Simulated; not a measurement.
# SiO2 (P3_221): Si_i (8-fold void), q = +1, part 3 of 3

How does the lattice of SiO2 (P3_221) respond to Si_i (8-fold void) at charge +1, and which states lie at the filling edge? The model is a cell of 72 host atoms with 1 Si put in.

Plane-wave PAW DFT, PBEsol, HSE06 and PBE0; relaxation and single points of a defect supercell at fixed charge in a uniform background.

So far: The structure; Relaxing the atoms, PBEsol; Relaxation, HSE06.

## 4. Single point on the relaxed structure

Level of this step: plane-wave PAW DFT, HSE06; single point of a supercell at fixed charge in a uniform background; PAW set soft_1.

This run also reports how far each state near the gap is spread, and the spin density at the nuclei.

Contents of qp1_M1.hyb/input.yaml:

```yaml
crystal:
  checkpoint: "../qp1_M1.hrelax.run"
  host: checkpoint
total_charge: 1
basis:
  ecutwfc: 420
  xc_grid: 2
hamiltonian:
  xc: hse06
  pseudopotentials: { kind: paw, paw: { folder: soft_1 } }
kpoints:
  mp_grid: { grid: [1, 1, 1] }
magnetization:
  spin_polarized: true
  initial_magnetization: 1
  spin_locking: { lock_magnetization: hard }
scf:
  occupations: { method: fermi_dirac, width: 0.01 }
  max_iter: 100
output:
  forces: true
  charged_corrections:
    epsilon: [2.49, 2.49, 2.52]
    static_epsilon: [4.63, 4.63, 4.85]
    defect_position: [1.0, 0.17373, 0.416667]
  eigenvalues: true
  eigenstates: { localisation: true }
  populations: true
  efg: {}
  write_density: true
  write_potential: true
  volumetric_format: npy
checkpoint:
  read: "../qp1_M1.hrelax.run"
  write: "../qp1_M1.hyb.run"
  compress: false
  write_wavefunctions: false
  write_every: 100000
```

The run is started by

```bash
dft run input.yaml --threads 8 --pin off --max-ram 18841MiB --backend cpu --events-out ev --progress --plain --runs-dir out
```

Numbers of over 12 decimals in the logs are rounded to 6 here.

The log of the run:

```text
[...]
Warning: checkpoint.read: where the exact-exchange loop starts from the saved orbitals it accepts no state on its first cycle, because this run fills its levels by another recipe than the state's run did (scf.occupations, or the total moment that [...]
[...]
Crystal: 73 atoms, lattice volume = 923.038 Å³
Basis set: ecut = 420 eV, 18049 PW (Γ), exchange–correlation on 144×144×150 points (8 copies of the dense FFT grid, shifted against one another)
Bands: 267, of which v1, the nominal top of the filled ones, is band 194 counted from 1 (193 counted from 0)
Symmetry: 1 space group operations
[...]
k-points: 1
[...]
Stability of the state it starts from, as read at its close in the collinear treatment: not read, because the functional holds exact exchange (a hybrid, or Hartree-Fock), whose exchange loop this test does not read (fock_operator); its run was given moments
[...]
atom  73  Si V_zz =   -12.859944   η = 0.2889   by run symmetry: allowed
[...]
F Makov-Payne    = n/a  (the rows are of the electrons' constant alone; dft place-levels tells what screens the charge)
[...]
--- Band table (eV) ---
[...]
--- Löwdin populations: 73 sites ---
  site symbol       q [e]    m [muB]
     0     Si      2.2143     0.0013
     1     Si      2.1954     0.0001
  [... 1 atom left out ...]
     3      O      6.7128     0.0055
[...]
6      O      6.7842     0.0261
[...]
10     Si      2.2763     0.0277
[...]
14      O      6.7637     0.0463
[...]
38     Si      2.2770     0.0282
  [... 5 atoms left out ...]
    44      O      6.7636     0.0464
  [... 7 atoms left out ...]
    52      O      6.7127     0.0055
  [... 5 atoms left out ...]
    58      O      6.7843     0.0262
  [... 13 atoms left out ...]
    72     Si      3.4033     0.6640
  spilling = 0.013828 (of n_electrons = 387.000000)
[key lines of the parts left out:]
Magnetization: 1.0000 μB (194.0000 up, 193.0000 down)
Free energy (F): -43222.175706 eV
Fermi energy:    6.418085 (↑ 7.057760, ↓ 5.223902) eV
```

Run time: 86 s. Hardware: 8 threads of Arm Neoverse V2, shared host; peak memory 2.6 GiB.

States next to the filling edge at the first k-point, on the run's own zero (eigenstates.tsv). The participation number counts the atoms that a state is spread over, of 73; bands count from 0.

```tsv
spin	band	energy (eV)	occupation	participation	largest share on	share
down	187	1.210	1.00	21.4	O49	0.07
down	188	1.269	1.00	27.6	O71	0.08
down	189	1.306	1.00	35.9	O34	0.04
down	190	1.329	1.00	32.9	O23	0.06
down	191	1.365	1.00	22.9	O22	0.09
down	192	2.846	1.00	3.7	Si73	0.49
down	193	7.602	0.00	4.2	Si73	0.46
down	194	9.006	0.00	42.1	Si73	0.10
down	195	9.182	0.00	4.9	Si73	0.43
down	196	9.641	0.00	8.4	Si73	0.32
down	197	11.049	0.00	55.2	O41	0.03
up	188	1.258	1.00	27.4	O71	0.08
up	189	1.302	1.00	36.9	O34	0.04
up	190	1.317	1.00	32.8	O23	0.05
up	191	1.363	1.00	22.2	O22	0.09
up	192	2.325	1.00	4.7	Si73	0.41
up	193	5.234	1.00	3.8	Si73	0.49
up	194	8.882	0.00	11.4	Si73	0.27
up	195	9.102	0.00	4.8	Si73	0.43
up	196	9.314	0.00	20.0	Si73	0.19
up	197	11.034	0.00	55.6	O41	0.03
up	198	11.113	0.00	48.8	O36	0.04
```

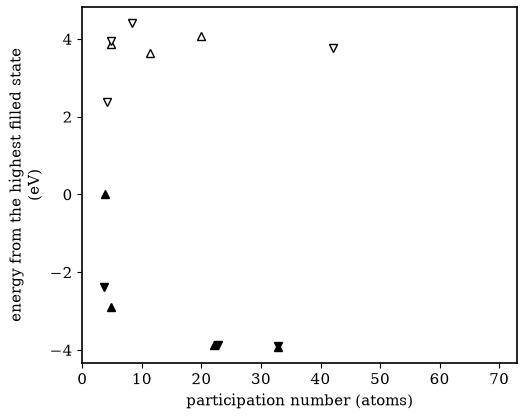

States next to the filling edge at the first k-point: energy against spread. Filled marks are occupied, open marks empty; triangles up and down are the spins.

Under HSE06 at the zone centre alone, the highest filled state is spin up, spread over 4 of 73 atoms, and the lowest empty one, 2.37 eV above it, is spin down, spread over 4 of 73 atoms.

Löwdin populations of the atoms near the centre, and their excess over far atoms of the same element, which can also hold differences between inequivalent host sites (the log counts sites from 0):

```tsv
atom	distance from the centre (Å)	electrons	excess
Si73	0.08	3.403	1.207
O4	1.88	6.713	-0.071
O53	1.88	6.713	-0.071
O45	2.71	6.764	-0.020
O15	2.72	6.764	-0.020
Si39	2.73	2.277	0.081
Si11	2.74	2.276	0.080
O59	2.84	6.784	0.001
```

The largest moments in the atoms' spheres: Si73 0.16, O45 0.04, O15 0.04, O43 0.04, O5 0.04, O59 0.02 μB.

Isotropic hyperfine couplings from the contact spin densities (Fermi contact term with core polarisation, no dipolar part), the largest:

```tsv
atom	isotope	distance from the centre (Å)	contact spin density (e/Å³)	A (MHz)
O45	17O	2.71	0.357	-32.0
O15	17O	2.72	0.356	-32.0
O59	17O	2.84	0.332	-29.8
O7	17O	2.84	0.330	-29.6
O43	17O	2.88	0.225	-20.2
O5	17O	2.89	0.224	-20.1
Si11	29Si	2.74	-0.0759	10.0
Si39	29Si	2.73	-0.0747	9.8
Si21	29Si	2.91	0.0433	-5.7
Si47	29Si	2.91	0.0433	-5.7
```

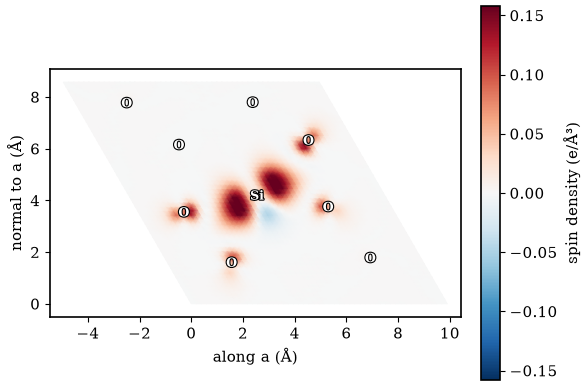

Spin density in the ab plane at fractional z = 0.417, through the centre, with atoms of O and Si within 0.45 Å of it.

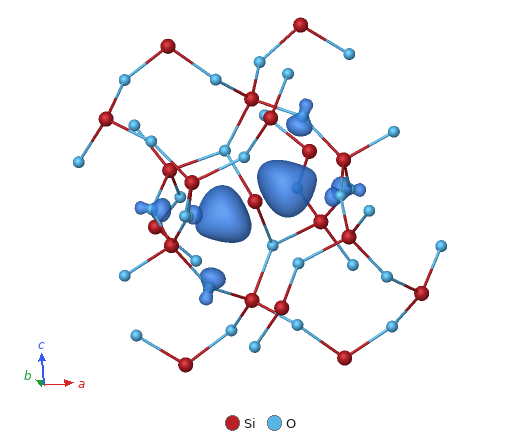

Surface of spin density = 0.059 e/Å³, which holds about 50 % of the integral of its size. Atoms within 5.5 Å of the centre are drawn.

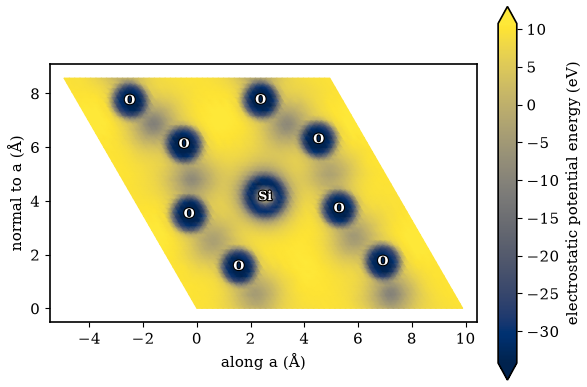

Electrostatic potential energy in the ab plane at fractional z = 0.417, through the centre, with atoms of O and Si within 0.45 Å of it. With pseudopotentials it is smooth inside the atoms' cores, unlike the true potential.

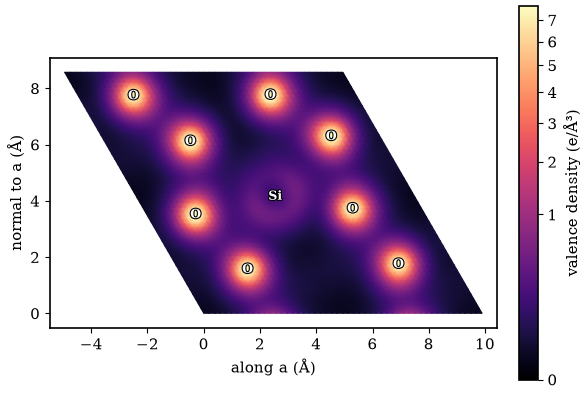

Valence density in the ab plane at fractional z = 0.417, through the centre, with atoms of O and Si within 0.45 Å of it. It is the smooth field of the valence electrons, not physical close to the nuclei. The colour scale is stretched toward low values.

## 5. Single point

The energy is taken again at one point at (¼, ¼, ¼), on the same structure.

The sampling is now one point at (¼, ¼, ¼).

qp1_M1.hybq/input.yaml, as its differences from qp1_M1.hyb/input.yaml of step 4:

```diff
@@ -11,3 +11,3 @@
 kpoints:
-  mp_grid: { grid: [1, 1, 1] }
+  mp_grid: { grid: [1, 1, 1], shift: [0.25, 0.25, 0.25] }
 magnetization:
@@ -26,11 +26,5 @@
   eigenvalues: true
-  eigenstates: { localisation: true }
-  populations: true
-  efg: {}
-  write_density: true
-  write_potential: true
-  volumetric_format: npy
 checkpoint:
   read: "../qp1_M1.hrelax.run"
-  write: "../qp1_M1.hyb.run"
+  write: "../qp1_M1.hybq.run"
   compress: false
```

The log of the run:

```text
[...]
Warning: kpoints.mp_grid.shift: disabling space-group detection — at a shift other than 0 and half a step a hybrid functional's run that is held to the crystal's symmetry can end above its lowest state, and by default nothing tells of it, so the full k-mesh [...]
[...]
Crystal: 73 atoms, lattice volume = 923.038 Å³
Basis set: ecut = 420 eV, 18049 PW (Γ), exchange–correlation on 144×144×150 points (8 copies of the dense FFT grid, shifted against one another)
Bands: 267, of which v1, the nominal top of the filled ones, is band 194 counted from 1 (193 counted from 0)
Symmetry: 1 space group operations
k-points: 1
[...]
Frozen-core exchange: fock
[...]
E sigma→0 (E₀):  -43222.197904 eV
Fermi energy:    6.398381 (↑ 7.100796, ↓ 5.214780) eV
[...]
--- Forces (eV/Å), atoms counted from 1 ---
  atom   1  Si     0.00735262     0.00732381     0.00737180
  atom   2  Si     0.00365189    -0.00062838     0.00227251
  [... 1 atom left out ...]
  atom   4  O     -0.00123894    -0.00496826    -0.01780210
  [... 2 atoms left out ...]
  atom   7  O      0.02470925     0.00518080    -0.00982119
  [... 3 atoms left out ...]
  atom  11  Si     0.00201591    -0.01435975    -0.01948960
  [... 3 atoms left out ...]
  atom  15  O      0.00128694     0.01007871     0.00249823
  [... 23 atoms left out ...]
  atom  39  Si     0.01697741    -0.01682673     0.01804860
  [... 5 atoms left out ...]
  atom  45  O     -0.01897843     0.00066471     0.01220940
  [... 7 atoms left out ...]
  atom  53  O     -0.00584108     0.00273318     0.00512618
  [... 5 atoms left out ...]
  atom  59  O     -0.02020447    -0.01477045     0.00498059
  [... 13 atoms left out ...]
  atom  73  Si     0.03076116    -0.03463610    -0.00328032
  max |Σ_I F_I| component: 1.15e-4 eV/Å
[...]
--- Band table (eV) ---
[...]
[key lines of the parts left out:]
Magnetization: 1.0000 μB (194.0000 up, 193.0000 down)
Free energy (F): -43222.197904 eV
```

It took 5.2 min on 8 threads; peak memory 4.1 GiB; 39 min of CPU time.

Under HSE06 at one point at (¼, ¼, ¼) the largest force component on this structure is 0.03 eV/Å. Filled and empty levels lie 2.34 eV apart.

The largest moments in the atoms' spheres: Si73 0.15, O15 0.04, O45 0.04, O43 0.04, O5 0.03, O7 0.02 μB.

## 6. Single point, PBE0

PBE0 on the same structure is run to see how far the result rests on the functional; the sampling changes too, to the zone centre alone, so differences hold both changes.

The sampling is now the zone centre alone.

qp1_M1.hyb2/input.yaml, as its differences from qp1_M1.hybq/input.yaml of step 5:

```diff
@@ -8,6 +8,6 @@
 hamiltonian:
-  xc: hse06
+  xc: pbe0
   pseudopotentials: { kind: paw, paw: { folder: soft_1 } }
 kpoints:
-  mp_grid: { grid: [1, 1, 1], shift: [0.25, 0.25, 0.25] }
+  mp_grid: { grid: [1, 1, 1] }
 magnetization:
@@ -28,3 +28,3 @@
   read: "../qp1_M1.hrelax.run"
-  write: "../qp1_M1.hybq.run"
+  write: "../qp1_M1.hyb2.run"
   compress: false
```

The log of the run:

```text
[...]
Warning: checkpoint.read: hamiltonian.xc differs: saved hse06, current pbe0; the SCF iterates under this deck's functional from the saved state
[...]
Crystal: 73 atoms, lattice volume = 923.038 Å³
Basis set: ecut = 420 eV, 18049 PW (Γ), exchange–correlation on 144×144×150 points (8 copies of the dense FFT grid, shifted against one another)
Bands: 267, of which v1, the nominal top of the filled ones, is band 194 counted from 1 (193 counted from 0)
Symmetry: 1 space group operations
[...]
k-points: 1
[...]
Frozen-core exchange: fock
[...]
SCF iter   1: F=—  HF=-43230.780160 eV  |F-HF|=—  |Δ(HF+E_count)|=         —  Δρ=2.39e-4 (↑2.39e-4 ↓2.35e-4)  dr2=1.51e-3  dr2_m=1.18e-5  M=1.000 μB ∫|m|=1.180 μB  β_m=0.30  ethr=1.43e-8  ⟨swp⟩=14.0  Hψ=3489  notcnv=0
[...]
E sigma→0 (E₀):  -43230.788123 eV
Fermi energy:    6.404295 (↑ 7.042560, ↓ 5.211317) eV
[...]
--- Forces (eV/Å), atoms counted from 1 ---
  atom   1  Si    -0.00062814     0.00020234    -0.00476759
  atom   2  Si     0.00037557    -0.00164657     0.00005134
  [... 1 atom left out ...]
  atom   4  O      0.00359094    -0.00435135     0.00341603
  [... 2 atoms left out ...]
  atom   7  O      0.01134262    -0.00372102    -0.00588623
  [... 3 atoms left out ...]
  atom  11  Si     0.01271233    -0.00520559    -0.00552641
  [... 3 atoms left out ...]
  atom  15  O     -0.00317516     0.00280966    -0.00114540
  [... 23 atoms left out ...]
  atom  39  Si    -0.00710328    -0.01087233     0.00206067
  [... 5 atoms left out ...]
  atom  45  O     -0.00098098     0.00356520     0.00487463
  [... 7 atoms left out ...]
  atom  53  O      0.00278858    -0.00413888    -0.00203655
  [... 5 atoms left out ...]
  atom  59  O      0.00217446    -0.01215122     0.00795494
  [... 13 atoms left out ...]
  atom  73  Si     0.00571580    -0.00451988    -0.00604163
  max |Σ_I F_I| component: 1.61e-4 eV/Å
[...]
--- Band table (eV) ---
[...]
[key lines of the parts left out:]
Magnetization: 1.0000 μB (194.0000 up, 193.0000 down)
Free energy (F): -43230.788123 eV
```

Wall time 94 s (8 threads); peak memory 2.5 GiB.

Under PBE0 at the zone centre alone the largest force component on this structure is 0.03 eV/Å. Filled and empty levels lie 3.14 eV apart, against 2.37 eV under HSE06 at the same k-points.

The largest moments in the atoms' spheres: Si73 0.16, O45 0.04, O15 0.04, O43 0.04, O5 0.04, O59 0.02 μB.

## 7. Results

```json
{
  "charge": "+1",
  "total moment": "1.00 μB, locked in the input",
  "energy gained in the first finished relaxation of this state as set up": "4.20 eV, from the start as set up",
  "largest displacement from the places given at the start (HSE06)": "0.75 Å, counted against the far atoms",
  "neighbours of Si73 (HSE06)": "O 1.93, O 1.93, O 2.71, O 2.71, Si 2.72, Si 2.72 Å",
  "highest filled state at the first k-point": "spin up, spread over 4 of 73 atoms",
  "lowest empty state at the first k-point": "2.37 eV above it, spin down, spread over 4 of 73 atoms",
  "largest moment in an atom's sphere": "0.16 μB on Si73, 0.1 Å from the centre",
  "largest contact hyperfine coupling": "-32 MHz (17O, O45)"
}
```

In words: At charge +1 the cell relaxes by 4.20 eV from its start (a figure that depends in part on that start) in its first finished relaxation; after the last one (HSE06) atoms stand up to 0.75 Å from the places given at the start; at the first k-point the highest filled state is spread over 4 of 73 atoms and the lowest empty one lies 2.37 eV above it. The energy fell by 4.202 eV from the randomly displaced start; against the sites as typed, O59 ends farthest off, by 0.37 Å, once the mean shift is taken out. Under HSE06, from the first step to the last the energy fell by 0.238 eV, and the largest move was 0.37 Å (O23 and 1 other atom alike). What this leaves open: sampling at the zone centre alone can move energies of charged and open-shell states by tenths of an eV or more in cells of this size; the structures are those of HSE06.

[Logs are printed without paths, hosts, clocks, repeated set-up lines and the standing remarks that a program may print on its own settings, such as how far it seeks lower states.]

[Hosts, paths, dates, database ids (printed as entryN), source tags and the programs' standing remarks are cut or masked in the printed files.]

[A defect's name tells the site on which it was built; relaxed atoms can leave that site.]

[For some hosts the program warned that the k-mesh of the response run may be too coarse for force constants and the static dielectric constant; such warnings are not shown here.]
